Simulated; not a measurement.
# Relaxation around S on the O site in BaO

S on the O site in BaO, a crystal with space group Fm3̄m: neutral, in a supercell of 54 atoms. The atoms were relaxed with r²SCAN.

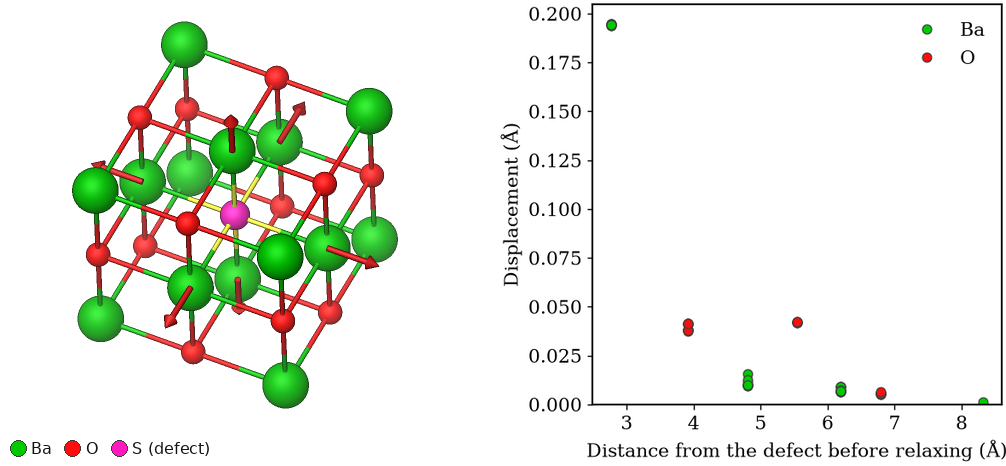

Left: the surroundings of the defect before relaxing, with arrows 8 times as long as the displacements. Right: how far each other atom moves.

The nearest neighbours of the S atom are six Ba. Their distance from it grows from 2.77 to 2.97 Å on average. The largest displacement of another atom is 0.19 Å; beyond 5.9 Å, half the shortest distance between a defect and its periodic image, no atom moves by more than 0.01 Å.

Run time: 2.2 min on 4 threads of Arm Neoverse V1, shared host (relaxation of atoms, r2SCAN, Ba27SO26, 54 atoms, k-mesh 1×1×1, cutoff 500 eV).
